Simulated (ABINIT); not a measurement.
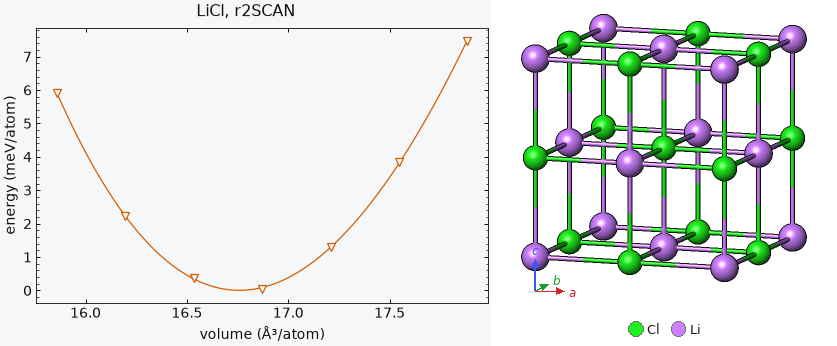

The picture above shows the energy against volume for LiCl, space group Fm-3m (No. 225). The conventional cell is drawn beside the plot.

Cell as given: a = 3.627 Å, b = 3.627 Å, c = 3.627 Å, α = 60.00°, β = 60.00°, γ = 60.00°; 2 atoms.

Computed with ABINIT 10.8.3: plane-wave DFT, no spin polarisation; energies at scaled volumes of the given cell, shape and fractions fixed, counted from the fit's minimum, third-order Birch-Murnaghan fit. Level: r2SCAN.

| setting | value |
| --- | --- |
| k mesh | 7×7×7 |
| occupations | Fermi–Dirac |
| smearing width | 0.05 eV |
| potentials | JTH PAW PBE v2.0 |
| wave cutoff | 816.3 eV |
| program settings | ecut fine grid 1414.99 eV |

**How stiff is the solid, and where is its volume at rest?**

A third-order Birch–Murnaghan fit gives V0 = 16.76 Å³/atom, B0 = 35.6 GPa and B′ = 4.3.

Limits of the calculation: pressures at fixed basis lie under the slope of the energies.

The r2SCAN equation of state behind this (2 atoms in its input) needed 1.7 min (wall time) on 4 MPI ranks of Arm Neoverse V2. Launch command: `mpirun --bind-to none -np 4 abinit run.abi > log 2>&1`. The host was shared with other jobs.
